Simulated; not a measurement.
# Electron–phonon renormalisation of the gap of GaN, part 3 of 5

Aim: by how much do lattice vibrations shift the gap of GaN at 0 K and on heating? The cell was relaxed beforehand at this level; its volume lies 3.4 % under that of the starting entry.

DFT LDA, scalar-relativistic, plane waves, PAW; PAW set soft_1.

So far, gap on the ground-state mesh (eV): step 2 (tight relaxation) 1.96; step 3 (effective masses) 1.96. Also highest frequency (cm⁻¹): step 5 (phonons) 731.

## (7) Thermal line, sign 1

All modes are displaced at once by their r.m.s. amplitudes at 0 K with random signs.

input.yaml reads:

```yaml
crystal:
  lattice:
    - [0.0, 8.9104100564, 8.9104100564]
    - [8.9104100564, 0.0, 8.9104100564]
    - [8.9104100564, 8.9104100564, 0.0]
  atoms:
    - { symbol: Ga, position: [0.0015205642, 0.0018219172, -0.0024922688] }
    - { symbol: Ga, position: [0.2471020431, 0.0057384149, 0.0021454558] }
    - { symbol: Ga, position: [0.5046234944, -0.0032651078, 0.0012065185] }
    - { symbol: Ga, position: [0.7466959373, 0.007047367, -0.0001044121] }
    - { symbol: Ga, position: [-0.0026293426, 0.2509030352, -0.0018604971] }
    - { symbol: Ga, position: [0.2498263038, 0.2505500343, -0.0024587952] }
    - { symbol: Ga, position: [0.4977393997, 0.2516933948, -0.0008407543] }
    - { symbol: Ga, position: [0.7541145487, 0.2397609327, 0.0014162622] }
    - { symbol: Ga, position: [0.0029233313, 0.4958113889, -0.001332675] }
    - { symbol: Ga, position: [0.2515588057, 0.4982355672, 0.0002151868] }
    - { symbol: Ga, position: [0.5024834533, 0.5022482262, -0.0068270555] }
    - { symbol: Ga, position: [0.7508017393, 0.4998369262, -0.0007839368] }
    - { symbol: Ga, position: [0.0018865091, 0.7414508104, 0.0007237886] }
    - { symbol: Ga, position: [0.246658822, 0.7484405267, 0.0023586442] }
    - { symbol: Ga, position: [0.5048048666, 0.7508031015, -0.0008808329] }
    - { symbol: Ga, position: [0.7463764873, 0.7527588025, 0.0011816783] }
    - { symbol: Ga, position: [0.0012339871, 0.0001441331, 0.2471355118] }
    - { symbol: Ga, position: [0.250905501, 0.005213727, 0.2481350241] }
    - { symbol: Ga, position: [0.500944591, 0.0027251173, 0.2485218703] }
    - { symbol: Ga, position: [0.7515097563, 0.0003550463, 0.2483594193] }
    - { symbol: Ga, position: [0.0002717176, 0.2498272568, 0.2524555264] }
    - { symbol: Ga, position: [0.2481755507, 0.250943492, 0.2494371696] }
    - { symbol: Ga, position: [0.4957181341, 0.2498338406, 0.2535122745] }
    - { symbol: Ga, position: [0.7515600931, 0.2490438945, 0.2490237478] }
    - { symbol: Ga, position: [-3.68066e-05, 0.4899729029, 0.2585083142] }
    - { symbol: Ga, position: [0.2515355096, 0.5054857154, 0.2472192513] }
    - { symbol: Ga, position: [0.4978642741, 0.4959912518, 0.2513637038] }
    - { symbol: Ga, position: [0.7534582133, 0.497931744, 0.2477798759] }
    - { symbol: Ga, position: [-0.0026748172, 0.7450949084, 0.2494452326] }
    - { symbol: Ga, position: [0.2425219195, 0.7537245532, 0.250256354] }
    - { symbol: Ga, position: [0.4979292101, 0.7506400603, 0.2490283444] }
    - { symbol: Ga, position: [0.7549558794, 0.7439222523, 0.2433839455] }
    - { symbol: Ga, position: [0.000966223, 0.0014065086, 0.4991406661] }
    - { symbol: Ga, position: [0.2499699928, 0.0008084405, 0.499573577] }
    - { symbol: Ga, position: [0.500319639, -0.0012676556, 0.5012955242] }
    - { symbol: Ga, position: [0.7464285145, 0.0029820089, 0.500730067] }
    - { symbol: Ga, position: [0.0039670399, 0.2493798947, 0.4988742413] }
    - { symbol: Ga, position: [0.2603225494, 0.2447752079, 0.4951037227] }
    - { symbol: Ga, position: [0.5051409266, 0.2521705124, 0.5027043369] }
    - { symbol: Ga, position: [0.7526829775, 0.2491709446, 0.504653516] }
    - { symbol: Ga, position: [0.0018239808, 0.4987243561, 0.5024354019] }
    - { symbol: Ga, position: [0.2524331006, 0.4996495915, 0.4967951307] }
    - { symbol: Ga, position: [0.5063256612, 0.5002658114, 0.4973407946] }
    - { symbol: Ga, position: [0.748183308, 0.4965080195, 0.5035837639] }
    - { symbol: Ga, position: [-0.006546556, 0.7533007734, 0.4994051288] }
    - { symbol: Ga, position: [0.2478661472, 0.7487625015, 0.5018595841] }
    - { symbol: Ga, position: [0.502285186, 0.7460192002, 0.4982526563] }
    - { symbol: Ga, position: [0.7537445657, 0.748002891, 0.496671169] }
    - { symbol: Ga, position: [0.0012592297, -0.0059189516, 0.7519328294] }
    - { symbol: Ga, position: [0.2521660759, -0.0007507162, 0.7529830682] }
    - { symbol: Ga, position: [0.4949372193, 0.0041415192, 0.7479514015] }
    - { symbol: Ga, position: [0.7456249192, 0.0021973452, 0.7498819138] }
    - { symbol: Ga, position: [0.0043386301, 0.2522255571, 0.7455441142] }
    - { symbol: Ga, position: [0.2489428043, 0.2538325983, 0.7519706846] }
    - { symbol: Ga, position: [0.5017797527, 0.2511165511, 0.7502510095] }
    - { symbol: Ga, position: [0.7495333005, 0.2564680379, 0.7482153776] }
    - { symbol: Ga, position: [-0.0051076058, 0.5028496561, 0.7540306386] }
    - { symbol: Ga, position: [0.2521831364, 0.5005133803, 0.7486853431] }
    - { symbol: Ga, position: [0.500329874, 0.5001317447, 0.7470065089] }
    - { symbol: Ga, position: [0.7443966807, 0.5061581322, 0.747541483] }
    - { symbol: Ga, position: [-0.0047808192, 0.74678107, 0.7530920065] }
    - { symbol: Ga, position: [0.2462156331, 0.7518807302, 0.7534249538] }
    - { symbol: Ga, position: [0.4993388467, 0.752553317, 0.7513330032] }
    - { symbol: Ga, position: [0.7458156575, 0.7486403637, 0.7524228982] }
    - { symbol: "N", position: [0.0650877446, 0.0662942164, 0.0579699326] }
    - { symbol: "N", position: [0.3145992642, 0.0599782058, 0.0681736478] }
    - { symbol: "N", position: [0.5644572587, 0.0630202156, 0.0655231166] }
    - { symbol: "N", position: [0.8092441792, 0.0588559621, 0.0646677594] }
    - { symbol: "N", position: [0.0585747166, 0.3065491057, 0.0680705479] }
    - { symbol: "N", position: [0.305359393, 0.320265394, 0.0537791758] }
    - { symbol: "N", position: [0.5622810623, 0.3183541561, 0.0615873681] }
    - { symbol: "N", position: [0.8197454168, 0.3097343808, 0.063693068] }
    - { symbol: "N", position: [0.0573871131, 0.5648642992, 0.0607837921] }
    - { symbol: "N", position: [0.3167049031, 0.5630540434, 0.0638022353] }
    - { symbol: "N", position: [0.56441155, 0.5631912793, 0.0631996256] }
    - { symbol: "N", position: [0.8102053943, 0.5693807925, 0.0644830253] }
    - { symbol: "N", position: [0.0693323047, 0.8145152762, 0.0589511924] }
    - { symbol: "N", position: [0.3157023182, 0.8118355708, 0.0596691374] }
    - { symbol: "N", position: [0.5563676768, 0.815921227, 0.0657445634] }
    - { symbol: "N", position: [0.8177136188, 0.8194758332, 0.0559029142] }
    - { symbol: "N", position: [0.0695960097, 0.0564640934, 0.3163281152] }
    - { symbol: "N", position: [0.3100853217, 0.069940826, 0.3088150197] }
    - { symbol: "N", position: [0.5630180541, 0.064508564, 0.3098571745] }
    - { symbol: "N", position: [0.8171492071, 0.0577585733, 0.3176801729] }
    - { symbol: "N", position: [0.0533191703, 0.3142919573, 0.317835846] }
    - { symbol: "N", position: [0.3086048032, 0.3124222302, 0.3077616061] }
    - { symbol: "N", position: [0.557152332, 0.3136283338, 0.3187811634] }
    - { symbol: "N", position: [0.8121493786, 0.3034143018, 0.3150952084] }
    - { symbol: "N", position: [0.0611167645, 0.5574516131, 0.3153950925] }
    - { symbol: "N", position: [0.3189768395, 0.5665143403, 0.310485657] }
    - { symbol: "N", position: [0.5628413755, 0.558602333, 0.3148031996] }
    - { symbol: "N", position: [0.8064214593, 0.5611066937, 0.3096218144] }
    - { symbol: "N", position: [0.0533864958, 0.818052552, 0.3067448136] }
    - { symbol: "N", position: [0.3152181159, 0.8129998147, 0.3114214046] }
    - { symbol: "N", position: [0.5658979904, 0.8209189199, 0.3087665835] }
    - { symbol: "N", position: [0.8091962534, 0.8090903962, 0.3169402097] }
    - { symbol: "N", position: [0.0632237113, 0.0543329999, 0.5721890215] }
    - { symbol: "N", position: [0.314409191, 0.0575458466, 0.571430366] }
    - { symbol: "N", position: [0.5644820104, 0.0645099507, 0.5651143698] }
    - { symbol: "N", position: [0.8188876606, 0.0583576287, 0.5670648062] }
    - { symbol: "N", position: [0.0698706757, 0.306314412, 0.5661727371] }
    - { symbol: "N", position: [0.315129966, 0.3176189515, 0.5579918481] }
    - { symbol: "N", position: [0.566331598, 0.31785661, 0.561241506] }
    - { symbol: "N", position: [0.8072897404, 0.3158723621, 0.5682446044] }
    - { symbol: "N", position: [0.0625750544, 0.5636744058, 0.5624862065] }
    - { symbol: "N", position: [0.3066758197, 0.5596189387, 0.563570694] }
    - { symbol: "N", position: [0.5661636724, 0.551819249, 0.5658399757] }
    - { symbol: "N", position: [0.8168623162, 0.5592434607, 0.5562833602] }
    - { symbol: "N", position: [0.0583965687, 0.810684292, 0.5688848239] }
    - { symbol: "N", position: [0.3075727857, 0.8092752727, 0.5650575234] }
    - { symbol: "N", position: [0.5651645733, 0.8187905171, 0.5561800384] }
    - { symbol: "N", position: [0.8024887099, 0.8128520656, 0.5679474147] }
    - { symbol: "N", position: [0.0563387343, 0.0588863298, 0.8184324929] }
    - { symbol: "N", position: [0.3145125499, 0.0654283367, 0.8140204271] }
    - { symbol: "N", position: [0.5590502444, 0.0639005813, 0.813959698] }
    - { symbol: "N", position: [0.8113873076, 0.0612032057, 0.8185929671] }
    - { symbol: "N", position: [0.0548045256, 0.3186493901, 0.8085685288] }
    - { symbol: "N", position: [0.3117540649, 0.3125900909, 0.8113691103] }
    - { symbol: "N", position: [0.5697477856, 0.3116679493, 0.8076887739] }
    - { symbol: "N", position: [0.8139073912, 0.3194398962, 0.8059432832] }
    - { symbol: "N", position: [0.0604219475, 0.5645266056, 0.8180967108] }
    - { symbol: "N", position: [0.3119818055, 0.5637693858, 0.8128374186] }
    - { symbol: "N", position: [0.5628600008, 0.5603469679, 0.8107426874] }
    - { symbol: "N", position: [0.8086205298, 0.5634245935, 0.812095712] }
    - { symbol: "N", position: [0.0559042155, 0.8091309403, 0.8159093155] }
    - { symbol: "N", position: [0.3129825246, 0.8059856537, 0.817074348] }
    - { symbol: "N", position: [0.5597050435, 0.8183642524, 0.8117338017] }
    - { symbol: "N", position: [0.8130793101, 0.810999596, 0.8150847486] }
kpoints:
  mp_grid: { grid: [2, 2, 2] }
hamiltonian:
  xc: lda
  pseudopotentials: { kind: paw, paw: { folder: soft_1 }, xc_functional: pbe }
scf:
  occupations: { method: gaussian, width: 0.01 }
  n_extra_bands: 32
output:
  forces: true
  stress: true
  eigenvalues: true
  eigenstates: { kpoints: [[0.0, 0.0, 0.0], [0.0, 0.0, 0.0]] }
```

The run is started by

```
> dft run input.yaml --threads 4 --pin off --max-ram 10240MiB --backend cpu --events-out ev --progress --plain --runs-dir out
```

Numbers of over 12 decimals in the logs are rounded to 6 here.

The program printed:

```text
[...]
Crystal: 128 atoms, lattice volume = 1414.891 Å³
Basis set: ecut = 420 eV, 27581 PW (Γ)
Bands: 608, of which v1, the nominal top of the filled ones, is band 576 counted from 1 (575 counted from 0)
Symmetry: 1 space group operations
[...]
k-points: 8
[...]
SCF iter   1: F=—  HF=-261290.162620 eV  |F-HF|=—  |Δ(HF+E_count)|=         —  Δρ=1.07e-1  dr2=1.44e2  ethr=3.10e-3  ⟨swp⟩=4.6  Hψ=16936  notcnv=0
[...]
SCF iter  11: F=-261248.532580 eV  HF=-261248.532580 eV  |F-HF|=1.97e-8  |Δ(HF+E_count)|=   7.46e-8  Δρ=1.68e-6  dr2=3.53e-8  ethr=8.68e-12  ⟨swp⟩=4.0  Hψ=17057  notcnv=0
SCF 1 converged in 11 iterations: F = -261248.532580 eV  dr2 = 3.53e-8
[...]
SCF converged after 11 iterations
Free energy (F): -261248.532580 eV
[...]
Internal energy: -261248.532580 eV  (E = F + TS)
E sigma→0 (E₀):  -261248.532580 eV
Fermi energy:    10.799081 eV
[...]
--- Forces (eV/Å), atoms counted from 1 ---
  atom   1  Ga     0.18022902     0.53321845    -0.84282010
  atom   2  Ga    -1.19038321     1.01820533    -0.08647814
  atom   3  Ga     0.85112252    -0.74634851     0.29369680
  atom   4  Ga    -1.35785871     0.28445532    -0.63866400
  atom   5  Ga    -0.47633333     0.51514657     0.83379587
  atom   6  Ga    -0.17203979    -0.10994349    -0.86564148
  atom   7  Ga     0.11552940     0.13659987     0.46138593
  atom   8  Ga     1.24475032    -1.21010864     1.50266460
  atom   9  Ga     0.98250530     0.07464276    -0.68546046
  atom  10  Ga     1.22397189    -0.90442249     0.65489600
  atom  11  Ga     0.89621371     0.87248993     0.02858579
  atom  12  Ga     0.40103497     0.39869877    -0.05313131
  atom  13  Ga     1.43061611    -0.69117405     1.43461732
  atom  14  Ga    -0.16194087     0.98373158     1.27256058
  atom  15  Ga     0.17483616    -0.71534150    -0.98192226
  atom  16  Ga     0.29437498     0.25174953     0.71555017
  atom  17  Ga     0.49425065     0.20439442     0.62970902
  atom  18  Ga    -0.52997303     1.01382237    -0.89660477
  atom  19  Ga     0.42235120    -0.01500588    -0.22694188
  atom  20  Ga     0.26195800     0.78265866    -0.70581674
  atom  21  Ga    -0.68985822    -0.27924115    -1.22204499
  atom  22  Ga    -0.19990968    -1.23856047     0.16235967
  atom  23  Ga    -0.26966140    -0.10062687     0.88043479
  atom  24  Ga     0.03202233    -0.15924989    -0.84396311
  atom  25  Ga     0.87490924    -2.25219511     1.41430532
  atom  26  Ga     0.06614534     0.47062804    -0.61702884
  atom  27  Ga     0.08050045     0.43754518     1.54991589
  atom  28  Ga    -0.41822491    -0.58680698    -1.49023450
  atom  29  Ga     0.14023903    -0.45815690     0.41040568
  atom  30  Ga    -0.19977051     0.32509866     0.98337514
  atom  31  Ga     0.25496235     1.08104161    -0.05987601
  atom  32  Ga     1.24382102    -0.32155118     0.63315422
  atom  33  Ga    -0.27870797     1.10342599    -0.52930068
  atom  34  Ga    -0.14583839     0.49688809    -0.27656618
  atom  35  Ga     0.15248257    -0.16814812     0.98604215
  atom  36  Ga    -0.16568780     1.27735527     0.15966652
  atom  37  Ga     1.03148361     0.99474529    -1.29051783
  atom  38  Ga     1.14971391    -0.06011366    -0.18980524
  atom  39  Ga     0.16673621    -0.46386254    -0.52387245
  atom  40  Ga    -0.67756305    -0.26951870    -0.17656632
[...]
atom 117  N      0.19880096     1.90685301     0.69867348
  atom 118  N      0.41241773     0.49322885     0.54634473
  atom 119  N      1.42781439    -0.53949684    -1.26712091
  atom 120  N      0.23698407     0.96400755    -0.69069113
  atom 121  N     -1.65256402    -0.23683645    -0.38832157
  atom 122  N     -0.29639889     0.13356292     0.08255657
  atom 123  N      0.51489801    -0.90623645     0.59599962
  atom 124  N      0.20905088     0.19885841     0.10278696
  atom 125  N     -0.39363059     0.69640548     0.89551136
  atom 126  N      0.34711977    -0.60063123     0.94294421
  atom 127  N     -0.26171466     0.29098200    -0.43919637
  atom 128  N      0.29696092    -1.20626409    -0.76016802
  max |Σ_I F_I| component: 4.40e-6 eV/Å
--- Stress (GPa, compression-positive) ---
        1.176470       0.214011      -0.211827
        0.214011       0.887100      -0.623936
       -0.211827      -0.623936       0.885586
  P = ⅓ Tr σ = 0.9831 GPa (9.831 kbar)
--- Band table (eV; the first three rows and the last of 8) ---
  k-point 0: bands = [... 572 lower, 9.4383, 9.8262, 9.8497, 9.8735, 11.7247, 12.9880, 13.0070, 13.0910, ... 28 higher]
  k-point 1: bands = [... 572 lower, 9.6479, 9.6972, 9.7056, 9.7208, 12.7830, 12.8321, 13.6772, 13.6995, ... 28 higher]
  k-point 2: bands = [... 572 lower, 9.5851, 9.6420, 9.7295, 9.7632, 12.7700, 12.8443, 13.6293, 13.6547, ... 28 higher]
  k-point 7: bands = [... 572 lower, 9.6452, 9.6507, 9.6733, 9.7262, 12.7916, 12.8337, 13.6619, 13.6952, ... 28 higher]
```

Wall time 14 min (4 threads of Arm Neoverse V1, shared host); peak memory 7 GiB.

This step gave:

* free energy: -261248.5326 eV
* pressure: 0.9831 GPa
* energy per atom: -2041.0042 eV

From the run's Fermi level; bands 1 to 576 are filled. Levels at the listed points:

```csv
k1,k2,k3,band 574 (eV),band 575 (eV),band 576 (eV),band 577 (eV),band 578 (eV),band 579 (eV)
0,0,0,-0.9729,-0.9494,-0.9256,0.9256,2.189,2.208
0,0,0,-0.9729,-0.9494,-0.9256,0.9256,2.189,2.208
```

Force (size) by element, in eV/Å:

```csv
element,atoms,mean,spread (r.m.s.),least,largest
Ga,64,1.15,0.48,0.26,2.80
N,64,1.44,0.55,0.13,2.61
```

The atoms with the largest values:

```csv
atom,"x, y, z (Å)",force (eV/Å)
Ga25,"6.67, 2.30, 4.37","0.87, -2.25, 1.41"
N73,"5.57, 1.05, 5.54","-0.61, 2.41, -0.79"
N70,"3.33, 3.20, 5.57","-0.06, 2.28, -0.44"
N77,"7.78, 1.14, 7.88","0.49, -0.91, -2.07"
Ga8,"2.15, 6.73, 8.86","1.24, -1.21, 1.50"
N92,"7.76, 9.94, 12.19","0.62, 2.06, 0.63"
N104,"7.88, 12.26, 10.01","-1.97, 0.45, 0.84"
N97,"5.58, 5.66, 1.05","-0.36, -1.48, 1.57"
```

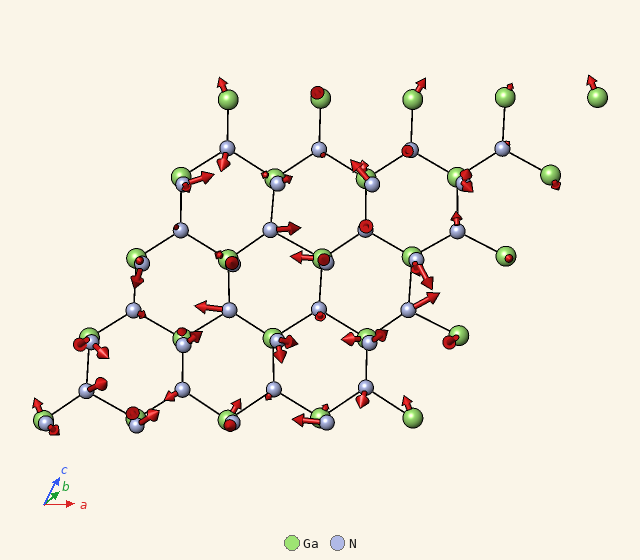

Force as arrows, the longest 2.80 eV/Å. Drawn is a slice 4 Å thick, seen along the normal of the ac plane. Bonds to atoms that aren't drawn are left out.

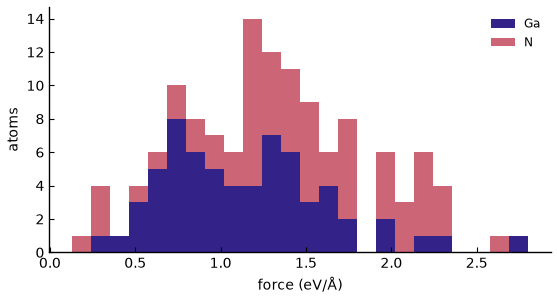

Force as a stacked histogram.

(Part 3 of 5 ends here.)

[Launcher and loader lines and one remark on files are left out of these logs.]

[Logs are printed without paths, hosts, clocks, repeated set-up lines and the standing remarks that a program may print on its own settings, such as how far it seeks lower states.]

[Hosts, paths, dates, database ids (printed as entryN), source tags and the programs' standing remarks are cut or masked in the printed files.]
